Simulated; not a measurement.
## The substitutional impurity Sb_Ga in GaN (P6_3mc) at charge +1

Aim: the structure, spin and electronic states of Sb_Ga in GaN (P6_3mc) with charge +1. The model is a cell of 72 host atoms with 1 Ga taken out and 1 Sb put in.

Calculated with an electronic-structure code; plane-wave PAW DFT, r2SCAN; relaxation and single points of a defect supercell at fixed charge in a uniform background.

## 1. The structure

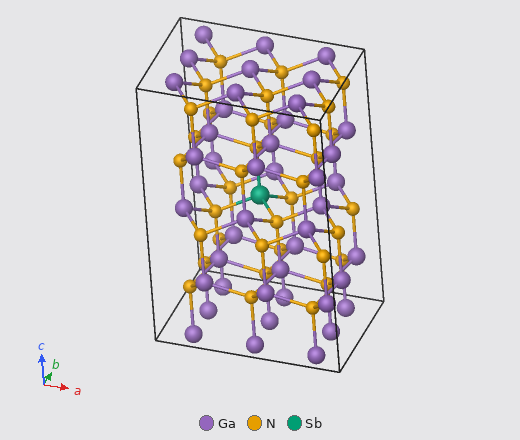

Start, viewed from a free direction; gallium purple, nitrogen orange, antimony teal. Some periodic images of atoms are drawn too.

The cell holds 72 atoms: 35 Ga, 36 N and 1 Sb. Its edges and angles: a = 9.550 Å, b = 9.550 Å, c = 10.368 Å, α = 90.0°, β = 90.0°, γ = 120.0°. It derives from GaN (space group P6_3mc). Nearest the centre at fractional (0.444, 0.556, 0.500): Sb34 at 0.00 Å, N11 at 1.95 Å, N43 at 1.95 Å, N35 at 1.95 Å, N40 at 1.95 Å, Ga9 at 3.18 Å, Ga13 at 3.18 Å, Ga41 at 3.18 Å. The cell carries charge +1.

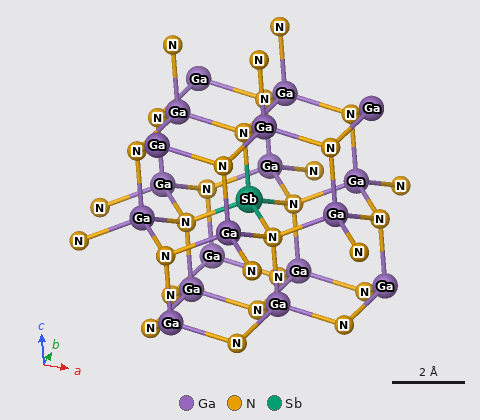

The atoms within 5 Å of the centre.

Coordinates:

```xyz
72
Lattice="9.5498 0.0000 0.0000 -4.7749 8.2704 0.0000 0.0000 0.0000 10.3677" Properties=species:S:1:pos:R:3 pbc="T T T"
Ga    1.5916    0.9189    2.5873
Ga    0.0000    1.8379    5.1792
N     1.5916    0.9189    4.5405
N     0.0000    1.8379    1.9486
Ga    1.5916    0.9189    7.7711
Ga    0.0000    1.8379   10.3630
N     1.5916    0.9189    9.7243
N     0.0000    1.8379    7.1324
Ga    0.0000    3.6757    2.5873
Ga   -1.5916    4.5947    5.1792
N     0.0000    3.6757    4.5405
N    -1.5916    4.5947    1.9486
Ga    0.0000    3.6757    7.7711
Ga   -1.5916    4.5947   10.3630
N     0.0000    3.6757    9.7243
N    -1.5916    4.5947    7.1324
Ga   -1.5916    6.4325    2.5873
Ga   -3.1833    7.3515    5.1792
N    -1.5916    6.4325    4.5405
N    -3.1833    7.3515    1.9486
Ga   -1.5916    6.4325    7.7711
Ga   -3.1833    7.3515   10.3630
N    -1.5916    6.4325    9.7243
N    -3.1833    7.3515    7.1324
Ga    4.7749    0.9189    2.5873
Ga    3.1833    1.8379    5.1792
N     4.7749    0.9189    4.5405
N     3.1833    1.8379    1.9486
Ga    4.7749    0.9189    7.7711
Ga    3.1833    1.8379   10.3630
N     4.7749    0.9189    9.7243
N     3.1833    1.8379    7.1324
Ga    3.1833    3.6757    2.5873
Sb    1.5916    4.5947    5.1792
N     3.1833    3.6757    4.5405
N     1.5916    4.5947    1.9486
Ga    3.1833    3.6757    7.7711
Ga    1.5916    4.5947   10.3630
N     3.1833    3.6757    9.7243
N     1.5916    4.5947    7.1324
Ga    1.5916    6.4325    2.5873
Ga    0.0000    7.3515    5.1792
N     1.5916    6.4325    4.5405
N     0.0000    7.3515    1.9486
Ga    1.5916    6.4325    7.7711
Ga    0.0000    7.3515   10.3630
N     1.5916    6.4325    9.7243
N     0.0000    7.3515    7.1324
Ga    7.9582    0.9189    2.5873
Ga    6.3665    1.8379    5.1792
N     7.9582    0.9189    4.5405
N     6.3665    1.8379    1.9486
Ga    7.9582    0.9189    7.7711
Ga    6.3665    1.8379   10.3630
N     7.9582    0.9189    9.7243
N     6.3665    1.8379    7.1324
Ga    6.3665    3.6757    2.5873
Ga    4.7749    4.5947    5.1792
N     6.3665    3.6757    4.5405
N     4.7749    4.5947    1.9486
Ga    6.3665    3.6757    7.7711
Ga    4.7749    4.5947   10.3630
N     6.3665    3.6757    9.7243
N     4.7749    4.5947    7.1324
Ga    4.7749    6.4325    2.5873
Ga    3.1833    7.3515    5.1792
N     4.7749    6.4325    4.5405
N     3.1833    7.3515    1.9486
Ga    4.7749    6.4325    7.7711
Ga    3.1833    7.3515   10.3630
N     4.7749    6.4325    9.7243
N     3.1833    7.3515    7.1324
```

Screening for the image-charge correction: ε∞ = (5.83, 5.83, 6.02), ε0 = (10.10, 10.10, 11.19), computed on the host (DFPT, PBEsol, on the r2SCAN cell), and a cell off the functional's own equilibrium shifts the ionic part.

The cell's shortest repeat is 9.5 Å.

Spin is on, and the cell's moment is fixed at 1 μB.

## 2. Geometry, r2SCAN

Each atom starts 0.05 Å or so off its site in a random direction: a symmetric start keeps its symmetry, and would miss off-centre moves and Jahn–Teller distortions. Forces are taken at one point at (¼, ¼, ¼). The cell holds 1 electron fewer than the neutral one, with a uniform background that keeps it neutral on the whole. The electron count is odd, so at least one spin is unpaired; this run locks the moment at 1 μB.

qp1_M1.relax/input.yaml reads:

```yaml
crystal:
  lattice:
    - [3.18327254, 0.0, 0.0]
    - [-1.59163627, 2.75679489, 0.0]
    - [0.0, 0.0, 5.18383161]
  atoms:
    - { symbol: Ga, position: [0.66666667, 0.33333333, 0.49910624] }
    - { symbol: Ga, position: [0.33333333, 0.66666667, 0.99910624] }
    - { symbol: "N", position: [0.66666667, 0.33333333, 0.87589376] }
    - { symbol: "N", position: [0.33333333, 0.66666667, 0.37589376] }
  supercell: [3, 3, 2]
  defects: [{ substitution: { at: 33, symbol: Sb } }]
total_charge: 1
basis:
  ecutwfc: 500
  xc_grid: 2
hamiltonian:
  xc: r2scan
  pseudopotentials: { kind: paw, paw: { folder: soft_1 } }
kpoints:
  mp_grid: { grid: [1, 1, 1], shift: [0.25, 0.25, 0.25] }
magnetization:
  spin_polarized: true
  initial_magnetization: 1
  spin_locking: { lock_magnetization: hard }
scf:
  occupations: { method: fixed }
  max_iter: 60
output:
  forces: true
  charged_corrections: { epsilon: [5.83, 5.83, 6.02], static_epsilon: [10.1, 10.1, 11.19] }
relax:
  f_tol: 0.02
  max_steps: 80
  random_displacement: { amplitude: 0.05, seed: 9492 }
checkpoint:
  write: "../qp1_M1.relax.run"
  compress: false
  write_wavefunctions: true
  write_every: 100000
```

Command:

```bash
> dft run input.yaml --threads 4 --pin off --max-ram 15073MiB --backend cpu --events-out ev --progress --plain --runs-dir out
```

Numbers of over 12 decimals in the logs are rounded to 6 here.

The log of the run:

```text
[... repeated set-up lines and file paths are left out, and long positions are rounded to six places ...]
Warning: This run holds its total moment fixed (magnetization.spin_locking.lock_magnetization: hard) and mixes its density by anderson or broyden (scf.mixing.algorithm, typed or taken by auto). [...]
Engine: dft, aarch64-unknown-linux-gnu
Pseudopotentials: kind: paw
Pseudopotential: Ga, paw, valence charge 13, recommended cutoff 500 eV (meta_gga), soft_1/Ga.paw
Pseudopotential: N, paw, valence charge 5, recommended cutoff 500 eV (meta_gga), soft_1/N.paw
Pseudopotential: Sb, paw, valence charge 15, recommended cutoff 500 eV (meta_gga), soft_1/Sb.paw
Functional definition: r2SCAN
  parameter k0 = 0.174
  parameter k1 = 0.065
  parameter a1 = 4.9479
  exchange = r2scan_x(k0 = k0, k1 = k1, a1 = a1)
  correlation = r2scan_c
Crystal: 72 atoms, lattice volume = 818.845 Å³
Basis set: ecut = 500 eV, 20899 PW (Γ), exchange–correlation on 144×144×160 points (8 copies of the dense FFT grid, shifted against one another)
Bands: 397, of which v1, the nominal top of the filled ones, is band 325 counted from 1 (324 counted from 0)
Symmetry: 1 space group operations
k-points: 1
Non-local potential: Ga, projectors of the file, l = 0: 2, l = 1: 2, l = 2: 3, l = 3: 1
Non-local potential: N, projectors of the file, l = 0: 2, l = 1: 2, l = 2: 1
Non-local potential: Sb, projectors of the file, l = 0: 2, l = 1: 2, l = 2: 2, l = 3: 1
PAW form: soft (Blöchl's): semilocal exchange-correlation on the pseudo side does not see the compensation charge
PAW frozen core: Ga, regenerated for the run's functional (the file was generated under x = pbe(κ = 0.804, μ = 0.219515), c = pbe(β = 0.066725))
PAW frozen core: N, regenerated for the run's functional (the file was generated under x = pbe(κ = 0.804, μ = 0.219515), c = pbe(β = 0.066725))
PAW frozen core: Sb, regenerated for the run's functional (the file was generated under x = pbe(κ = 0.804, μ = 0.219515), c = pbe(β = 0.066725))
PAW one-centre angular grid: Ga, 590 points (default); XC on 160 Gauss nodes
PAW one-centre angular grid: N, 302 points (default); XC on 160 Gauss nodes
PAW one-centre angular grid: Sb, 590 points (default); XC on 160 Gauss nodes
Initial density: superposition of atomic densities (chi_scale 0.1, normalization cell, long waves kept (reshape's long-wave potential 0.09 eV rms))
Starting moments: Σ|m| = 1 μB on 72 of 72 sites
Initial wavefunctions: pseudopotential atomic-orbital guess
Functional: x = r2scan, c = r2scan; τ floored in thin density (d = 2e-4 eV/Å³)
SCF iter   1: F=—  HF=-153086.174070 eV  |F-HF|=—  |Δ(HF+E_count)|=         —  Δρ=6.13e-2 (↑5.95e-2 ↓6.13e-2)  dr2=1.00e2  dr2_τ=2.61e0  dr2_m=2.11e-2  M=1.000 μB ∫|m|=1.034 μB  β_m=1.20  ethr=3.10e-3  ⟨swp⟩=5.0  Hψ=2658  notcnv=0  defer=138
preconditioner: auto → Resta (q_TF=auto, 2.625 Å⁻¹)  ε∞=4.3  [insulator: Δε(μ)=0.704 eV  Ē_g=18.246 eV  n_scr=236 (ndim 8)  ℏωp=33.1 eV  f_vac=0.000  ε∞_Penn≈4.3]
spin=Collinear: Resta preconditioning applied to the charge; magnetization (m = ρ↑ − ρ↓) channel mixes plain (no charge-response kernel on spin).
SCF iter   2: F=—  HF=-153068.749050 eV  |F-HF|=—  |Δ(HF+E_count)|=    1.74e1  Δρ=3.83e-2 (↑3.83e-2 ↓3.78e-2)  dr2=3.54e1  dr2_τ=1.39e-1  dr2_m=8.72e-3  M=1.000 μB ∫|m|=1.100 μB  β_m=1.20  ethr=3.10e-3  ⟨swp⟩=2.0  Hψ=1513  notcnv=0  defer=132  κ⁻¹=1.0e0(r=1)
SCF iter   3: F=—  HF=-153065.164803 eV  |F-HF|=—  |Δ(HF+E_count)|=    3.58e0  Δρ=1.72e-2 (↑1.70e-2 ↓1.72e-2)  dr2=5.30e0  dr2_τ=3.18e-2  dr2_m=4.91e-3  M=1.000 μB ∫|m|=1.229 μB  β_m=1.20  ethr=3.10e-3  ⟨swp⟩=2.5  Hψ=1848  notcnv=0  defer=136  κ⁻¹=7.0e-2(r=2)
SCF iter   4: F=—  HF=-153064.933114 eV  |F-HF|=—  |Δ(HF+E_count)|=   2.32e-1  Δρ=9.64e-3 (↑9.64e-3 ↓9.44e-3)  dr2=1.71e0  dr2_τ=1.57e-2  dr2_m=7.41e-4  M=1.000 μB ∫|m|=1.191 μB  β_m=1.20  ethr=8.16e-4  ⟨swp⟩=2.5  Hψ=879  notcnv=0  defer=141  κ⁻¹=1.0e-2(r=3)
SCF iter   5: F=—  HF=-153064.817796 eV  |F-HF|=—  |Δ(HF+E_count)|=   1.15e-1  Δρ=2.49e-3 (↑2.49e-3 ↓2.18e-3)  dr2=1.10e-1  dr2_τ=7.89e-4  dr2_m=1.03e-3  M=1.000 μB ∫|m|=1.121 μB  β_m=1.20  ethr=2.63e-4  ⟨swp⟩=2.5  Hψ=1417  notcnv=0  defer=141  κ⁻¹=4.1e-4(r=4)
SCF iter   6: F=—  HF=-153064.861547 eV  |F-HF|=—  |Δ(HF+E_count)|=   4.38e-2  Δρ=1.87e-3 (↑1.59e-3 ↓1.87e-3)  dr2=4.24e-2  dr2_τ=2.62e-4  dr2_m=3.66e-4  M=1.000 μB ∫|m|=1.149 μB  β_m=1.20  ethr=1.69e-5  ⟨swp⟩=3.0  Hψ=1306  notcnv=0  defer=141  κ⁻¹=2.1e-4(r=5)
SCF iter   7: F=—  HF=-153064.885611 eV  |F-HF|=—  |Δ(HF+E_count)|=   2.41e-2  Δρ=9.56e-4 (↑9.56e-4 ↓8.09e-4)  dr2=1.34e-2  dr2_τ=6.80e-5  dr2_m=1.28e-4  M=1.000 μB ∫|m|=1.147 μB  β_m=1.20  ethr=6.54e-6  ⟨swp⟩=2.5  Hψ=1093  notcnv=0  defer=141  κ⁻¹=9.9e-5(r=6)
SCF iter   8: F=—  HF=-153064.889117 eV  |F-HF|=—  |Δ(HF+E_count)|=   3.51e-3  Δρ=2.20e-4 (↑1.79e-4 ↓2.20e-4)  dr2=8.51e-4  dr2_τ=1.15e-5  dr2_m=5.26e-5  M=1.000 μB ∫|m|=1.138 μB  β_m=1.20  ethr=2.07e-6  ⟨swp⟩=2.5  Hψ=1305  notcnv=0  defer=141  κ⁻¹=2.7e-5(r=7)
SCF iter   9: F=—  HF=-153064.889639 eV  |F-HF|=—  |Δ(HF+E_count)|=   5.22e-4  Δρ=1.11e-4 (↑1.06e-4 ↓1.11e-4)  dr2=1.74e-4  dr2_τ=1.98e-6  dr2_m=5.05e-6  M=1.000 μB ∫|m|=1.141 μB  β_m=1.20  ethr=1.31e-7  ⟨swp⟩=2.0  Hψ=1445  notcnv=0  defer=141  κ⁻¹=2.3e-6(r=8)
SCF iter  10: F=—  HF=-153064.889995 eV  |F-HF|=—  |Δ(HF+E_count)|=   3.56e-4  Δρ=7.33e-5 (↑7.33e-5 ↓6.83e-5)  dr2=6.90e-5  dr2_τ=7.08e-7  dr2_m=4.32e-7  M=1.000 μB ∫|m|=1.142 μB  β_m=1.20  ethr=2.68e-8  ⟨swp⟩=2.0  Hψ=1308  notcnv=0  defer=141  κ⁻¹=1.3e-6(r=8)
SCF iter  11: F=—  HF=-153064.890234 eV  |F-HF|=—  |Δ(HF+E_count)|=   2.39e-4  Δρ=3.09e-5 (↑2.85e-5 ↓3.09e-5)  dr2=1.37e-5  dr2_τ=1.19e-7  dr2_m=1.39e-7  M=1.000 μB ∫|m|=1.141 μB  β_m=1.20  ethr=1.06e-8  ⟨swp⟩=2.0  Hψ=1309  notcnv=0  defer=141  κ⁻¹=1.5e-6(r=8)
SCF iter  12: F=-153064.890257 eV  HF=-153064.890255 eV  |F-HF|=2.10e-6  |Δ(HF+E_count)|=   2.07e-5  Δρ=1.89e-5 (↑1.89e-5 ↓1.81e-5)  dr2=6.11e-6  dr2_τ=3.91e-8  dr2_m=2.22e-8  M=1.000 μB ∫|m|=1.141 μB  ethr=1.54e-9  ⟨swp⟩=3.0  Hψ=2067  notcnv=0
SCF 1 converged in 12 iterations: F = -153064.890257 eV  dr2 = 6.11e-6
  greatest PAW one-centre occupation: 0.996 electrons in one spin orbital (limit 2), on the Sb atom at site 33 (counted from 0), in its partial waves of l = 2
relax step   1: F+E_penalty+E_count = -153064.89025680 eV  Δ(F+E_penalty+E_count) = +0.000e0 eV  max|allowed force component| = 2.374e0 eV/Å  Δτ_max = 0.0000 Å  (12 SCF iters, dr2 threshold 1.00e-5 eV, accepted)
[... the SCF cycles and remarks between the steps are left out from here to the last step ...]
relax step   2: F+E_penalty+E_count = -153067.03301163 eV  Δ(F+E_penalty+E_count) = -2.143e0 eV  max|allowed force component| = 1.248e0 eV/Å  Δτ_max = 0.1158 Å  (8 SCF iters, dr2 threshold 1.00e-4 eV, accepted)
relax step   3: F+E_penalty+E_count = -153067.48502412 eV  Δ(F+E_penalty+E_count) = -4.520e-1 eV  max|allowed force component| = 4.267e-1 eV/Å  Δτ_max = 0.2000 Å  (8 SCF iters, dr2 threshold 9.74e-5 eV, accepted)
relax step   4: F+E_penalty+E_count = -153067.53711548 eV  Δ(F+E_penalty+E_count) = -5.209e-2 eV  max|allowed force component| = 2.221e-1 eV/Å  Δτ_max = 0.1292 Å  (9 SCF iters, dr2 threshold 2.13e-5 eV, accepted)
relax step   5: F+E_penalty+E_count = -153067.54114152 eV  Δ(F+E_penalty+E_count) = -4.026e-3 eV  max|allowed force component| = 1.011e-1 eV/Å  Δτ_max = 0.0478 Å  (8 SCF iters, dr2 threshold 5.76e-6 eV, accepted)
relax step   6: F+E_penalty+E_count = -153067.54269714 eV  Δ(F+E_penalty+E_count) = -1.556e-3 eV  max|allowed force component| = 4.638e-2 eV/Å  Δτ_max = 0.0210 Å  (8 SCF iters, dr2 threshold 2.11e-6 eV, accepted)
relax step   7: F+E_penalty+E_count = -153067.54318559 eV  Δ(F+E_penalty+E_count) = -4.884e-4 eV  max|allowed force component| = 9.176e-3 eV/Å  Δτ_max = 0.0052 Å  (7 SCF iters, dr2 threshold 4.45e-7 eV, accepted)
iter 1 solved again at ethr=1.26e-11 eV; its pass at ethr=3.10e-3 eV (dr2=8.15e-8 eV) is discarded
SCF iter   1: F=—  HF=-153067.543185 eV  |F-HF|=—  |Δ(HF+E_count)|=         —  Δρ=1.86e-6 (↑1.86e-6 ↓1.86e-6)  dr2=8.15e-8  dr2_τ=1.25e-9  dr2_m=1.71e-9  M=1.000 μB ∫|m|=1.211 μB  β_m=1.20  ethr=1.26e-11  ⟨swp⟩=1.0  Hψ=2016  notcnv=0  defer=133
SCF iter   2: F=-153067.543186 eV  HF=-153067.543186 eV  |F-HF|=9.66e-8  |Δ(HF+E_count)|=   8.69e-8  Δρ=1.32e-6 (↑1.29e-6 ↓1.32e-6)  dr2=3.87e-8  dr2_τ=3.28e-10  dr2_m=1.44e-10  M=1.000 μB ∫|m|=1.211 μB  ethr=1.26e-11  ⟨swp⟩=2.0  Hψ=2567  notcnv=0
SCF 8 converged in 2 iterations: F = -153067.543186 eV  dr2 = 3.87e-8
relax step   8: F+E_penalty+E_count = -153067.54318562 eV  Δ(F+E_penalty+E_count) = -3.024e-8 eV  max|allowed force component| = 9.183e-3 eV/Å  Δτ_max = 0.0000 Å  (2 SCF iters, accepted)
NSCF: frozen V_eff on 1 k-points
the band table was solved once a step of the walk had ended and its energy, with any forces and stress, was formed, with the checks that follow a solve (2989 applications of the Hamiltonian). They found nothing against the state; [...]
iter 1 solved again at ethr=5.96e-12 eV; its pass at ethr=3.10e-3 eV (dr2=3.87e-8 eV) is discarded
SCF iter   1: F=—  HF=-153067.543186 eV  |F-HF|=—  |Δ(HF+E_count)|=         —  Δρ=1.32e-6 (↑1.29e-6 ↓1.32e-6)  dr2=3.87e-8  dr2_τ=3.29e-10  dr2_m=1.45e-10  M=1.000 μB ∫|m|=1.211 μB  β_m=1.20  ethr=5.96e-12  ⟨swp⟩=2.0  Hψ=2825  notcnv=0
SCF iter   2: F=-153067.543186 eV  HF=-153067.543186 eV  |F-HF|=5.81e-8  |Δ(HF+E_count)|=   5.00e-8  Δρ=1.00e-6 (↑9.88e-7 ↓1.00e-6)  dr2=2.18e-8  dr2_τ=1.80e-10  dr2_m=2.39e-11  M=1.000 μB ∫|m|=1.211 μB  ethr=5.96e-12  ⟨swp⟩=3.0  Hψ=1983  notcnv=0
SCF 9 converged in 2 iterations: F = -153067.543186 eV  dr2 = 2.18e-8
NSCF: frozen V_eff on 1 k-points
the band table was solved once a step of the walk had ended and its energy, with any forces and stress, was formed, with the checks that follow a solve (2244 applications of the Hamiltonian). They found nothing against the state; [...]
SCF converged after 2 iterations
Stability not checked: this state was not tested for a lower state beside it, because the mixer in use, unlike msr1, does not test its closes by its own steps (another_mixer; see scf.mixing.algorithm and scf.lower_state_search)
Magnetization: 1.0000 μB (325.0000 up, 324.0000 down)
Absolute magnetization: 1.1892 μB (∫|ρ↑−ρ↓|, with the PAW one-centre terms)
Spin contamination: 0.0057 ħ² per cell (⟨S²⟩ above its minimum at these occupations)
Per-site moments (μB) at R_I (Å): [(4.0259733197440534e-5, 0.800069), (-0.000605926, 0.793821), (0.00192433, 0.799835), [... 69 left out ...]
Free energy (F): -153067.543186 eV
Harris-Foulkes:  -153067.543186 eV  (|F-HF|=5.81e-8)
Internal energy: -153067.543186 eV  (E = F + TS)
E sigma→0 (E₀):  -153067.543186 eV
Fermi energy:    11.781615 (↑ 11.781615, ↓ 9.353373) eV
--- Per-component energies (eV) ---
  E_band       = -564.648840
  E_kinetic    = 8705.384858
  E_local      = -50880.302843  (includes V_loc(G=0)·N_el)
  E_nonlocal   = -1428.873857
  E_hartree    = 32025.535806
  E_xc         = -4199.908298
  E_vxc        = -5072.561393  (∫ρ·V_xc dr)
  E_paw        = -79647.471935  (= ΣΔE_a)
  E_vpaw       = -16216.265642  (= ΣTr[D̂ρ^β])
  E_aug_tail   = 0.000882  (compensation charges beyond the density's cutoff)
  E_vtau       = 276.897841  (kinetic-family band-sum trace: ∫τ·v_τ [+ j·A + Jᵃ·Aᵃ] dr)
  E_ewald      = -57618.492236
  E_core_change = -23.415563  (= ΣΔE_core)
  E_smearing   = -0.000000  (= −TS)
  E_closure    = -0.000000  (closes the sum)
  E_deformation_potential = 18.278391  (in the stress; not in F)
  Σ components = -153067.543186   (vs F -153067.543186, Δ=0.00e0)
--- Forces (eV/Å), atoms counted from 1 ---
  atom   1  Ga     0.00086071     0.00053730     0.00028046
  atom   2  Ga    -0.00171699    -0.00041635    -0.00021022
  [... 6 atoms left out ...]
  atom   9  Ga    -0.00020468    -0.00172101     0.00193892
  [... 1 atom left out ...]
  atom  11  N     -0.00068908    -0.00081441     0.00016263
  [... 1 atom left out ...]
  atom  13  Ga     0.00014101     0.00102875     0.00214261
  [... 19 atoms left out ...]
  atom  33  Ga     0.00128577     0.00036692     0.00319375
  atom  34  Sb    -0.00036897    -0.00221186     0.00926785
  atom  35  N      0.00719417    -0.00838053    -0.00440124
  [... 4 atoms left out ...]
  atom  40  N     -0.00359181    -0.00049719     0.00063638
  atom  41  Ga     0.00225646     0.00224346    -0.00018578
  [... 1 atom left out ...]
  atom  43  N     -0.00262025     0.00913579    -0.00505437
  [... 1 atom left out ...]
  atom  45  Ga    -0.00039322    -0.00037159     0.00113317
  [... 27 atoms left out ...]
  max |Σ_I F_I| component: 5.96e-3 eV/Å
--- Charged-cell corrections in eV (Makov–Payne, q = +1.000 e, ε = [10.100, 10.100, 11.190]) ---
  F (periodic)     = -153067.543186  (uncorrected; the corrections below are reported, never added to it)
  E_corr1          = +0.209877  (monopole, q²α_M/2ε̄L, of the cell on which ε is isotropic)
  F Makov-Payne    = -153067.333309  (F + E_corr1; no measured alignment; for a localised charge, not one spread in a band: unchecked)
  no potential alignment in this run, which stands beside a crystal: run the host's input off dft write-host-input, and read the two finished runs by dft place-levels (neither reads a slab, a wire or a sheet, whose cell leaves a vacuum)
--- Band table (eV) ---
  k-point 0 ↑: bands = ["-19.9415", "-19.9394", "-19.9174", "-19.8788", [... 389 left out ...] "18.8000", "18.8543", "18.9780", "19.0604"]
  k-point 0 ↓: bands = ["-19.8582", "-19.8464", "-19.8458", "-19.7928", [... 389 left out ...] "18.8213", "18.8756", "18.9979", "19.0814"]
--- Relaxed structure (8 steps of the walk, 8 accepted, 0 SCFs on fresh bases) ---
  F+E_penalty+E_count = -153067.54318562 eV   max|allowed force component| = 9.183e-3 eV/Å
  atoms:
    - { symbol: Ga, position: [0.222625, 0.109728, 0.249210] }
    - { symbol: Ga, position: [0.108448, 0.217450, 0.500636] }
    [... 6 atoms left out ...]
    - { symbol: Ga, position: [0.220570, 0.442555, 0.242582] }
    [... 1 atom left out ...]
    - { symbol: N, position: [0.212927, 0.439534, 0.432873] }
    [... 1 atom left out ...]
    - { symbol: Ga, position: [0.215628, 0.440506, 0.756385] }
    [... 19 atoms left out ...]
    - { symbol: Ga, position: [0.558254, 0.441568, 0.240803] }
    - { symbol: Sb, position: [0.447994, 0.555158, 0.502503] }
    - { symbol: N, position: [0.563754, 0.435403, 0.429281] }
    [... 4 atoms left out ...]
    - { symbol: N, position: [0.443139, 0.555180, 0.709536] }
    - { symbol: Ga, position: [0.557737, 0.780202, 0.241861] }
    [... 1 atom left out ...]
    - { symbol: N, position: [0.561603, 0.790262, 0.431396] }
    [... 1 atom left out ...]
    - { symbol: Ga, position: [0.558720, 0.783412, 0.756198] }
    [... 27 atoms left out ...]
```

It took 9.6 min on 4 threads of Arm Neoverse V1, shared host; peak memory 5 GiB.

(Continued in part 2 of 2.)

[Logs are printed without paths, hosts, clocks, repeated set-up lines and the standing remarks that a program may print on its own settings, such as how far it seeks lower states.]

[Hosts, paths, dates, database ids (printed as entryN), source tags and the programs' standing remarks are cut or masked in the printed files.]

[A defect's name tells the site on which it was built; relaxed atoms can leave that site.]

[For some hosts the program warned that the k-mesh of the response run may be too coarse for force constants and the static dielectric constant; such warnings are not shown here.]
